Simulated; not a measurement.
# RuNH₂ (doublet): RPA-PBE over vertical spin and charge gaps, def2-SVP

How well do these functionals follow the top wave-function level for RuNH₂ (doublet) over vertical spin and charge gaps?

The runs use an electronic-structure code, Gaussian basis; def2-SVP, all electrons in the functionals, frozen cores in the correlation of double hybrids and RPA.

Plan: RPA-PBE, at charge 0, doublet; charge 0, quartet; charge 1, singlet; charge 1, triplet.

5 further runs of the same task are left out: 5 set aside as unsound or not needed.

## Step 1: What is computed

The geometry is a PBE0/def2-TZVP stationary point (not a proven minimum). No spin-orbit coupling is included. Elements past krypton take def2 core potentials.

4 atoms, charge 0, spin multiplicity 2.

Atoms are counted from 1 here; the program's logs count them from 0.

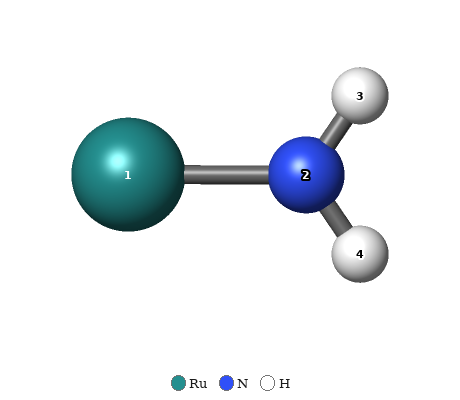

The structure; ruthenium teal, nitrogen blue, hydrogen white; atoms are numbered from 1 in the order of the file.

No dispersion term is added.

The geometry shown and the zero of energy belong to the point charge 0, doublet. The yardstick, UCCSD(T), and other wave-function levels (R restricted, U unrestricted, valence and pair active spaces) come from earlier runs.

## Step 2: RPA-PBE, charge 0, doublet

in.yaml

```yaml
crystal:
  periodic: [false, false, false]
  atoms:
    - {symbol: Ru, position_ang: [0.000000, 0.000000, 0.265998]}
    - {symbol: N, position_ang: [0.000000, 0.000000, -1.606505]}
    - {symbol: H, position_ang: [0.000000, 0.836554, -2.174006]}
    - {symbol: H, position_ang: [0.000000, -0.836554, -2.174006]}
basis:
  gaussian: {orbitals: def2-SVP}
magnetization: {spin_polarized: true, initial_magnetization: 1}
hamiltonian: {xc: {name: PBE}}
correlation: {method: rpa, electrons: outside_noble_gas}
```

Command:

```
$ dft run in.yaml --threads 1 --pin off --events-out ev --progress --plain --max-ram 4096MiB --backend cpu
```

Output:

```text
Functional definition: PBE
  name "PBE"
  cite "Perdew, Burke & Ernzerhof, Phys. Rev. Lett. 77, 3865 (1996) doi:10.1103/PhysRevLett.77.3865"
  parent pbe
  parameter kappa = 0.804
  parameter beta = 0.06672455060314922
  exchange = pbe_x(kappa = kappa, mu = beta*pi^2/3)
  correlation = pbe_c(beta = beta)
580 factors; integrals over basis functions are off by at most 1.4e-3 eV
mean field evaluation 1: about -4088.5337 eV, gradient 4.6e1 eV
mean field evaluation 2: about -4088.5312 eV, gradient 4.6e1 eV
mean field evaluation 4: about -4074.5549 eV, gradient 7.1e1 eV
mean field evaluation 8: about -4099.2286 eV, gradient 4.6e0 eV
mean field evaluation 16: about -4099.3281 eV, gradient 9.4e-2 eV
mean field evaluation 32: about -4099.5387 eV, gradient 1.1e-1 eV
mean field evaluation 64: about -4099.3279 eV, gradient 4.4e-3 eV
mean field evaluation 96: about -4099.4358 eV, gradient 4.4e-1 eV
mean field evaluation 128: about -4099.5368 eV, gradient 1.4e-1 eV
mean field evaluation 160: about -4099.3565 eV, gradient 5.4e-1 eV
mean field evaluation 192: about -4099.3880 eV, gradient 6.3e-1 eV
mean field evaluation 224: about -4099.5363 eV, gradient 1.2e-1 eV
mean field -4099.53909648 eV, -150.6552830282 hartree, gradient 1.9e-6 eV, S^2 1.542928; 12 other end points of the search recorded, 0 dependent functions left out
5 core orbitals not correlated: weight in the atoms' cores, before any rotation towards them, 0.999 or more for the frozen orbitals, at most 0.000 for the correlated occupied ones
reference -4069.31143721 eV, -149.5444370392 hartree; 8, 7 occupied and 42, 43 virtual orbitals, 580 factors
Total energy: -4085.13067320 eV, -150.1257832391 hartree
```

It took 24 s on 1 thread of AMD EPYC 7R13, shared host.

From the report: ⟨S²⟩ of the determinant 1.543 (pure doublet: 0.75). The determinant is far from a pure spin state, so its energy mixes those of several spin states (harmless only where they are near-degenerate, as at dissociation).

## Step 3: RPA-PBE, charge 0, quartet

Edit in.yaml of step 2 so:

```diff
@@ -9,3 +9,3 @@
   gaussian: {orbitals: def2-SVP}
-magnetization: {spin_polarized: true, initial_magnetization: 1}
+magnetization: {spin_polarized: true, initial_magnetization: 3}
 hamiltonian: {xc: {name: PBE}}
```

The command is unchanged.

Output:

```text
Functional definition: PBE
  name "PBE"
  cite "Perdew, Burke & Ernzerhof, Phys. Rev. Lett. 77, 3865 (1996) doi:10.1103/PhysRevLett.77.3865"
  parent pbe
  parameter kappa = 0.804
  parameter beta = 0.06672455060314922
  exchange = pbe_x(kappa = kappa, mu = beta*pi^2/3)
  correlation = pbe_c(beta = beta)
580 factors; integrals over basis functions are off by at most 1.4e-3 eV
mean field evaluation 1: about -4089.7786 eV, gradient 4.7e1 eV
mean field evaluation 2: about -4089.7775 eV, gradient 4.7e1 eV
mean field evaluation 4: about -4098.8069 eV, gradient 1.4e1 eV
mean field evaluation 8: about -4099.9402 eV, gradient 5.8e-1 eV
mean field evaluation 16: about -4099.9398 eV, gradient 4.4e-4 eV
mean field evaluation 32: about -4099.5769 eV, gradient 7.2e-2 eV
mean field evaluation 64: about -4099.6109 eV, gradient 2.2e-2 eV
mean field evaluation 96: about -4099.9042 eV, gradient 2.0e-1 eV
mean field evaluation 128: about -4099.9397 eV, gradient 6.9e-2 eV
mean field evaluation 160: about -4099.6108 eV, gradient 9.1e-2 eV
mean field -4099.93978157 eV, -150.6700079335 hartree, gradient 2.1e-6 eV, S^2 3.759516; 9 other end points of the search recorded, 0 dependent functions left out
5 core orbitals not correlated: weight in the atoms' cores, before any rotation towards them, 0.999 or more for the frozen orbitals, at most 0.000 for the correlated occupied ones
reference -4070.57829032 eV, -149.5909930322 hartree; 9, 6 occupied and 41, 44 virtual orbitals, 580 factors
Total energy: -4085.57689668 eV, -150.1421816496 hartree
```

Wall time 19 s (1 thread of AMD EPYC 7R13, shared host).

From the report: ⟨S²⟩ of the determinant 3.760 (pure quartet: 3.75).

From charge 0, doublet: -10.3 kcal/mol.

## Step 4: RPA-PBE, charge 1, singlet

Edit in.yaml of step 3 so:

```diff
@@ -9,3 +9,4 @@
   gaussian: {orbitals: def2-SVP}
-magnetization: {spin_polarized: true, initial_magnetization: 3}
+total_charge: 1
+magnetization: {spin_polarized: true, initial_magnetization: 0}
 hamiltonian: {xc: {name: PBE}}
```

Launched as before.

Output:

```text
Functional definition: PBE
  name "PBE"
  cite "Perdew, Burke & Ernzerhof, Phys. Rev. Lett. 77, 3865 (1996) doi:10.1103/PhysRevLett.77.3865"
  parent pbe
  parameter kappa = 0.804
  parameter beta = 0.06672455060314922
  exchange = pbe_x(kappa = kappa, mu = beta*pi^2/3)
  correlation = pbe_c(beta = beta)
580 factors; integrals over basis functions are off by at most 1.4e-3 eV
mean field evaluation 1: about -4075.0435 eV, gradient 6.2e1 eV
mean field evaluation 2: about -4075.0398 eV, gradient 6.2e1 eV
mean field evaluation 4: about -4067.5796 eV, gradient 5.7e1 eV
mean field evaluation 8: about -4090.2663 eV, gradient 9.0e0 eV
mean field evaluation 16: about -4089.4570 eV, gradient 1.4e1 eV
mean field evaluation 32: about -4092.2877 eV, gradient 1.6e-1 eV
mean field evaluation 64: about -4091.8424 eV, gradient 9.5e-3 eV
mean field evaluation 96: about -4092.1281 eV, gradient 3.5e-1 eV
mean field evaluation 128: about -4089.1620 eV, gradient 2.2e-1 eV
mean field evaluation 160: about -4092.2487 eV, gradient 2.1e-1 eV
mean field evaluation 192: about -4092.1601 eV, gradient 1.2e0 eV
mean field evaluation 224: about -4092.2572 eV, gradient 9.1e-2 eV
mean field -4092.28810706 eV, -150.3888140821 hartree, gradient 2.0e-6 eV, S^2 1.289294; 7 other end points of the search recorded, 0 dependent functions left out
5 core orbitals not correlated: weight in the atoms' cores, before any rotation towards them, 0.999 or more for the frozen orbitals, at most 0.000 for the correlated occupied ones
reference -4062.90243953 eV, -149.3089107186 hartree; 7, 7 occupied and 43, 43 virtual orbitals, 580 factors
Total energy: -4078.14304412 eV, -149.8689926067 hartree
```

Wall time 21 s (1 thread of AMD EPYC 7R13, shared host).

From the report: ⟨S²⟩ of the determinant 1.289 (pure singlet: 0.00). The determinant is far from a pure spin state, so its energy mixes those of several spin states (harmless only where they are near-degenerate, as at dissociation).

From charge 0, doublet: +161.1 kcal/mol.

## Step 5: RPA-PBE, charge 1, triplet

Edit in.yaml of step 4 so:

```diff
@@ -10,3 +10,3 @@
 total_charge: 1
-magnetization: {spin_polarized: true, initial_magnetization: 0}
+magnetization: {spin_polarized: true, initial_magnetization: 2}
 hamiltonian: {xc: {name: PBE}}
```

Same command.

Output:

```text
Functional definition: PBE
  name "PBE"
  cite "Perdew, Burke & Ernzerhof, Phys. Rev. Lett. 77, 3865 (1996) doi:10.1103/PhysRevLett.77.3865"
  parent pbe
  parameter kappa = 0.804
  parameter beta = 0.06672455060314922
  exchange = pbe_x(kappa = kappa, mu = beta*pi^2/3)
  correlation = pbe_c(beta = beta)
580 factors; integrals over basis functions are off by at most 1.4e-3 eV
mean field evaluation 1: about -4074.4994 eV, gradient 6.5e1 eV
mean field evaluation 2: about -4074.4943 eV, gradient 6.5e1 eV
mean field evaluation 4: about -4066.4971 eV, gradient 6.3e1 eV
mean field evaluation 8: about -4092.1123 eV, gradient 7.9e0 eV
mean field evaluation 16: about -4092.4251 eV, gradient 1.5e-2 eV
mean field evaluation 32: about -4092.4435 eV, gradient 9.5e-1 eV
mean field evaluation 64: about -4091.2311 eV, gradient 1.1e1 eV
mean field evaluation 96: about -4092.4267 eV, gradient 2.8e-2 eV
mean field evaluation 128: about -4092.1923 eV, gradient 3.7e-2 eV
mean field evaluation 160: about -4092.3579 eV, gradient 9.9e-1 eV
mean field evaluation 192: about -4092.4234 eV, gradient 1.5e0 eV
mean field evaluation 224: about -4092.4572 eV, gradient 2.2e-1 eV
mean field evaluation 256: about -4092.0593 eV, gradient 7.4e-1 eV
mean field evaluation 288: about -4091.9698 eV, gradient 3.8e-1 eV
mean field evaluation 320: about -4092.2273 eV, gradient 4.3e-2 eV
mean field evaluation 352: about -4092.2497 eV, gradient 5.5e0 eV
mean field -4092.45977324 eV, -150.3951226977 hartree, gradient 1.8e-6 eV, S^2 2.383901; 23 other end points of the search recorded, 0 dependent functions left out
5 core orbitals not correlated: weight in the atoms' cores, before any rotation towards them, 0.999 or more for the frozen orbitals, at most 0.000 for the correlated occupied ones
reference -4063.65021806 eV, -149.3363910726 hartree; 8, 6 occupied and 42, 44 virtual orbitals, 580 factors
Total energy: -4078.41977402 eV, -149.8791622432 hartree
```

Wall time 35 s (1 thread of AMD EPYC 7R13, shared host).

From the report: ⟨S²⟩ of the determinant 2.384 (pure triplet: 2.00).

From charge 0, doublet: +154.8 kcal/mol.

## Step 6: The comparison

No level is safe as a reference over these points; UCCSD(T) serves as a yardstick only. It comes from earlier runs at the same points. Energies in kcal/mol, counted from charge 0, doublet; blanks weren't run or aren't comparable.

```csv
level,doublet to quartet,ionisation to the singlet cation,ionisation to the triplet cation
UCCSD(T),-11.1,154.9,149.1
RPA-PBE,-10.3,161.1,154.8
```

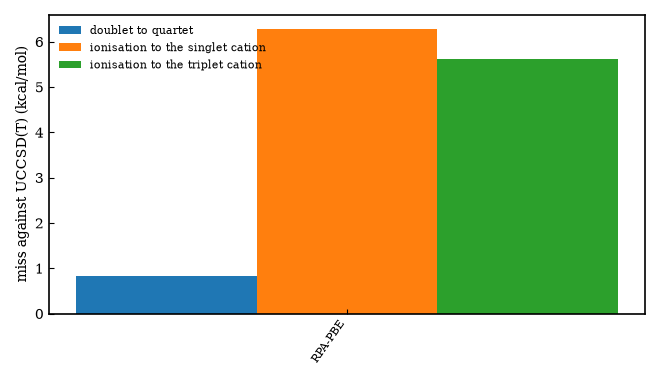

Misses of the gaps against UCCSD(T).

Largest miss and mean time a point (UCCSD(T) took 2.2 min a point; shared hosts):

| level | largest miss (kcal/mol) | where | time a point |
| --- | --- | --- | --- |
| RPA-PBE | +6.3 | ionisation to the singlet cation | 25 s |

## Step 7: What came out

```
                                  quantity                                             value
              doublet to quartet, UCCSD(T)                                    -11.1 kcal/mol
ionisation to the singlet cation, UCCSD(T)                                    154.9 kcal/mol
ionisation to the triplet cation, UCCSD(T)                                    149.1 kcal/mol
                     largest miss, RPA-PBE  +6.3 kcal/mol (ionisation to the singlet cation)
```

In words: RPA-PBE strays by up to 6.3 kcal/mol, at ionisation to the singlet cation. RPA-PBE clearly breaks the spin symmetry at some points (⟨S²⟩ up to 1.29 above the pure value), so energy there is bought with a mixed spin. Functionals and the yardstick converge differently with the basis, so part of each miss in def2-SVP is the basis. The yardstick itself may be off where one determinant is a poor start.
